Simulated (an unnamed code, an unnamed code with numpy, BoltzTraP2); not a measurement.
# Carriers in GaP, part 3 of 3

Aim: where do the bands of GaP have their extrema, how heavy are electrons and holes, and what Seebeck coefficient follows?

unnamed code; DFT LDA, scalar-relativistic, plane waves, PAW.

So far. Step 8 (Curvature at the band edges): The refined gap is 0.652 eV, 90 meV under the value on the ground-state mesh, which misses an extremum. Step 9 (Transport from the interpolated bands): The thermal density-of-states mass of electrons, 0.70 mₑ, differs from 0.60 mₑ from the curvature and the valley count: higher valleys or non-parabolic bands add states within kT.

### 10. The same bands in BoltzTraP2

A public code on the same bands checks the own sums.

This step: DFT LDA, scalar-relativistic, plane waves, PAW; rigid bands, constant relaxation time (BoltzTraP2 26.3.1).

Run with:

```bash
> btp2 -vv -n 2 interpolate -m 5 -e -0.2 -E 0.2 boltztrap.boltztrap
> btp2 -vv -n 2 integrate interpolation.bt2 300:801:250
```

Numbers of over 12 decimals in the logs are rounded to 6 here.

The program printed:

```text
[... loader messages cut ...]
INFO    │ successfully loaded a VASP calculation
INFO    │ Fermi energy: 0.289360
INFO    │ Number of independent second-order linear response tensors: 2
INFO    │ Nvalence (before BANDANA) = 36.0
INFO    │ BANDANA output
INFO    │ 13 0.014639 0.210728 True
INFO    │ 14 0.096802 0.213811 True
INFO    │ 15 0.114558 0.268407 True
INFO    │ 16 0.130926 0.277372 True
INFO    │ 17 0.203450 0.277372 True
INFO    │ 18 0.301349 0.381727 True
INFO    │ 19 0.324173 0.418585 True
INFO    │ 20 0.334311 0.457160 True
INFO    │ 21 0.407232 0.490890 True
INFO    │ 22 0.409947 0.507178 True
INFO    │ 23 0.429969 0.582861 True
INFO    │ 24 0.436461 0.614255 True
INFO    │ Nvalence (after BANDANA chops off low and high lying bands) = 10.0
INFO    │ there are 580 irreducible k points in the input
INFO    │ 2900 irreducible k points have been requested
INFO    │ 12 unique rotations
INFO    │ 34800 total k points in the sphere
INFO    │ 3051 irreducible k points have been generated
INFO    │ the interpolation took 0.736 s
INFO    │ about to save the results to <dir>
INFO    │ saving the results took 0.151 s
INFO    │ successfully loaded a BT2 calculation
INFO    │ Fermi energy: 0.289360
INFO    │ sucessfully loaded interpolation.bt2
INFO    │ rebuilding the bands took 1.37 s
INFO    │ computing the DOS took 0.582 s
INFO    │ smoothing the DOS took 0.000496 s
INFO    │ Temperatures: [300. 550. 800.]
INFO    │ Fermi level from DFT: 0.289360
INFO    │ Refined Fermi level: 0.289279
INFO    │ Intrinsic chemical potential for each T: [0.28927923 0.28927923 0.28927923]
INFO    │ Chemical potentials: [0.03830933 0.0387842  0.03925908 ... 0.58963583 0.5901107  0.59058558]
INFO    │ computing the FD moments took 0.327 s
INFO    │ trace output file: interpolation.trace
INFO    │ conductivity/seebeck output file: interpolation.condtens
INFO    │ Hall coefficient output file: interpolation.halltens
INFO    │ JSON output file: interpolation.btj
```

Run time: 6 s. Hardware: 2 threads of Intel Xeon 6975P-C (Granite Rapids), shared host; peak memory 0.78 GiB.

Resolved: 1.6 or more steps of the interpolation mesh to the thermal or Fermi wavevector, and some 400 points in the thermal shell; interpolated between the rows of .condtens and .halltens to the stated doping; y agrees with x. Transport, by row:

```tsv
T (K)	doping (cm^-3, + holes)	mu - E_VBM (eV)	S x (uV/K)	S z (uV/K)	sigma/tau x (1/(Ω m s))	sigma/tau z (1/(Ω m s))	kappa_e/tau x (W/(m K s))	kappa_e/tau z (W/(m K s))	R_H xyz, B along z (cm³/C)	resolved by the mesh
300	-1.00e21	0.9859	-35.8	-36.8	5.52e19	8.74e19	3.96e14	6.20e14	-0.00441	yes
300	-3.00e20	0.8261	-68.4	-74.4	1.90e19	2.77e19	1.31e14	1.92e14	-0.0175	yes
300	-1.00e20	0.7432	-111.1	-121.5	7.06e18	9.46e18	4.76e13	6.51e13	-0.0563	no
300	-3.00e19	0.6857	-181.7	-190.6	2.33e18	2.94e18	1.47e13	1.99e13	-0.192	no
300	-1.00e19	0.6479	-261.9	-269.8	8.08e17	1.01e18	4.95e12	6.65e12	-0.582	no
300	-1.00e18	0.5836	-452.6	-460.6	8.27e16	1.02e17	4.96e11	6.58e11	-5.84	no
300	1.00e18	0.0793	512.7	488.9	9.35e16	1.97e16	4.74e11	1.16e11	8.17	no
300	1.00e19	0.0164	313.1	295.1	9.66e17	1.96e17	4.91e12	1.16e12	0.796	no
300	3.00e19	-0.019	216.5	208.8	3.02e18	5.81e17	1.60e13	3.49e12	0.252	no
300	1.00e20	-0.0719	124.2	125.9	9.87e18	1.87e18	6.33e13	1.21e13	0.0657	no
300	3.00e20	-0.1534	66.2	75.8	2.87e19	5.35e18	1.83e14	4.04e13	0.0187	yes
300	1.00e21	-0.3032	32.5	60.4	7.35e19	2.11e19	5.30e14	1.56e14	0.00551	yes
550	-1.00e21	0.9786	-66.3	-66.2	5.47e19	8.59e19	7.15e14	1.06e15	-0.00441	yes
550	-3.00e20	0.812	-117.1	-124.6	1.85e19	2.74e19	2.23e14	3.26e14	-0.0172	yes
550	-1.00e20	0.7178	-181.8	-192.9	6.68e18	9.33e18	7.76e13	1.11e14	-0.0548	yes
550	-3.00e19	0.6427	-269.2	-281.5	2.10e18	2.85e18	2.39e13	3.38e13	-0.187	yes
550	-1.00e19	0.5849	-358	-370.5	7.15e17	9.56e17	8.06e12	1.14e13	-0.567	yes
550	-1.00e18	0.4732	-547.3	-565	7.26e16	9.63e16	1.20e12	1.22e12	-5.6	yes
550	1.00e18	0.1942	575.9	562	9.60e16	1.93e16	1.23e12	6.47e11	6.77	yes
550	1.00e19	0.083	381.8	389.3	9.56e17	1.89e17	9.30e12	2.46e12	0.676	yes
550	3.00e19	0.0262	288.6	298.8	2.87e18	5.65e17	2.83e13	7.38e12	0.221	yes
550	1.00e20	-0.0465	191.6	208	9.43e18	1.86e18	9.78e13	2.56e13	0.0622	yes
550	3.00e20	-0.1384	116	145.6	2.67e19	5.61e18	2.97e14	8.32e13	0.0189	yes
550	1.00e21	-0.2952	61.7	102.1	7.21e19	2.21e19	8.93e14	2.98e14	0.00566	yes
800	-1.00e21	0.9658	-97.6	-93.5	5.43e19	8.38e19	1.04e15	1.45e15	-0.00444	yes
800	-3.00e20	0.7892	-159.1	-164.5	1.79e19	2.68e19	3.14e14	4.42e14	-0.0167	yes
800	-1.00e20	0.6795	-234.1	-243.2	6.33e18	9.12e18	1.07e14	1.50e14	-0.0529	yes
800	-3.00e19	0.5832	-327.2	-338.9	1.96e18	2.77e18	3.54e13	4.61e13	-0.18	yes
800	-1.00e19	0.5038	-406.3	-428.4	6.70e17	9.34e17	2.00e13	1.74e13	-0.52	yes
800	-1.00e18	0.3722	-177.1	-503.4	1.49e17	1.52e17	4.34e13	1.55e13	-0.385	yes
800	1.00e18	0.2979	336.6	-184.7	1.74e17	7.86e16	3.78e13	2.66e13	2.21	yes
800	1.00e19	0.1667	422.6	415.4	9.12e17	2.03e17	1.94e13	1.39e13	0.619	yes
800	3.00e19	0.0879	336.3	366.1	2.69e18	5.86e17	4.02e13	1.58e13	0.209	yes
800	1.00e20	-0.0071	237.8	276	8.80e18	1.95e18	1.28e14	4.32e13	0.0609	yes
800	3.00e20	-0.114	156	202.6	2.50e19	6.02e18	3.84e14	1.31e14	0.0193	yes
800	1.00e21	-0.2826	87.7	137.3	7.00e19	2.33e19	1.19e15	4.59e14	0.00582	yes
```

Where its mesh resolves the carriers it lies within 2 µV/K of the own sums, in the mean over directions.

### 11. Transport again, with the gap or the interpolation changed

Another number of star functions tests whether the interpolation has settled.

This step: DFT LDA, scalar-relativistic, plane waves, PAW (unnamed code with numpy post-processing).

This step gave:

| Item | Value |
| --- | --- |
| hole density-of-states mass at 300 K | 0.901 m_e, all valleys |
| electron density-of-states mass at 300 K | 0.699 m_e, all valleys; rough where light |

Mean of the diagonal. Table of Seebeck coefficient by n-type doping:

```tsv
n-type doping (cm^-3)	300 K (μV/K)	600 K (μV/K)	900 K (μV/K)
1.0e17	-653	-317	-72.5
1.0e18	-456	-554	-168
3.0e18	-363	-476	-316
1.0e19	-264	-376	-404
3.0e19	-184	-287	-347
1.0e20	-115	-197	-254
3.0e20	-70.4	-128	-176
1.0e21	-36	-72.3	-108
```

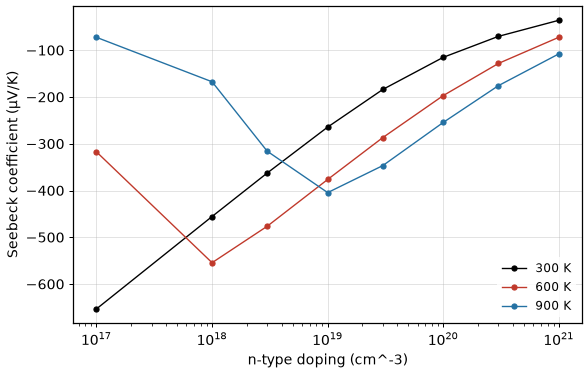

Seebeck coefficient against n-type doping.

Mean of the diagonal. The Seebeck coefficient by p-type doping:

```tsv
p-type doping (cm^-3)	300 K (μV/K)	600 K (μV/K)	900 K (μV/K)
1.0e17	696	154	-50.4
1.0e18	498	556	47.3
3.0e18	404	496	218
1.0e19	303	397	386
3.0e19	216	305	358
1.0e20	128	209	268
3.0e20	68.8	135	187
1.0e21	43.2	81.3	115
```

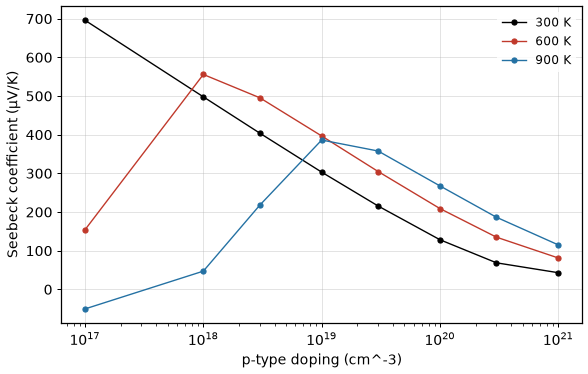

Seebeck coefficient against p-type doping.

The hot, lightly doped rows show conduction by both carriers. Its onset is set by the gap, which a semilocal level does not get right.

Settings: bands on 18×18×18 points, 1314 star functions (2 a point), sums on 90×90×90; no shift of the gap.

For p-type 1e18 cm⁻³ at 900 K the Seebeck coefficient goes from 46 to 47 µV/K.

### 12. Summary of results

- gap: 0.652 eV, indirect
- valence-band maximum: Γ
- conduction-band minimum: F
- electron masses (mₑ): 0.168, 0.357, 0.406
- electron valleys: 3
- hole masses along [100], from the top branch down (mₑ): 0.483, 0.0916
- hole masses along [001], from the top branch down (mₑ): 1.28, 1.28
- Seebeck coefficient at 300 K, n-type 1e19 cm⁻³ (x, y, z): -262, -262, -274 µV/K
- Seebeck coefficient at 300 K, p-type 1e19 cm⁻³ (x, y, z): 306, 306, 298 µV/K

In words: GaP has an indirect gap of 0.65 eV at this level, from Γ to F, with conductivity masses of 0.27 mₑ (from the curvature) for electrons and 0.39 mₑ (thermal average) for holes. The conduction valley is anisotropic: its heaviest mass is 2.4 times its lightest. The valence top is 2-fold degenerate, so holes have several branches whose masses depend on direction. At 1e20 cm⁻³ and 300 K the power factor over τ is about equal for electrons and holes. At low doping and high temperature, carriers excited across this gap cut the Seebeck coefficient and raise the Lorenz number. BoltzTraP2 and the finer own interpolation differ by 0 µV/K in the median over 4 shared points, 1 at most. Between 1e17 and 1e18 cm⁻³ the Seebeck coefficient of holes falls by 198 µV/K, the (k/e) ln 10 = 198 µV/K a decade of a non-degenerate gas. The Lorenz number goes from 1.95 there (1.86 for one parabolic band at constant τ) to 2.39 at 1e21 cm⁻³, near the degenerate limit of 2.44, in 1e-8 V²/K². Semilocal functionals usually give gaps that are too small, and light masses that are too light along with them. Spin–orbit coupling is left out, which can shift and split bands of the heavier elements.

[Launcher and loader lines and one remark on files are left out of these logs.]

[Logs are printed without paths, hosts, clocks, repeated set-up lines and the standing remarks that a program may print on its own settings, such as how far it seeks lower states.]

[Hosts, paths, dates, database ids (printed as entryN), source tags and the programs' standing remarks are cut or masked in the printed files.]
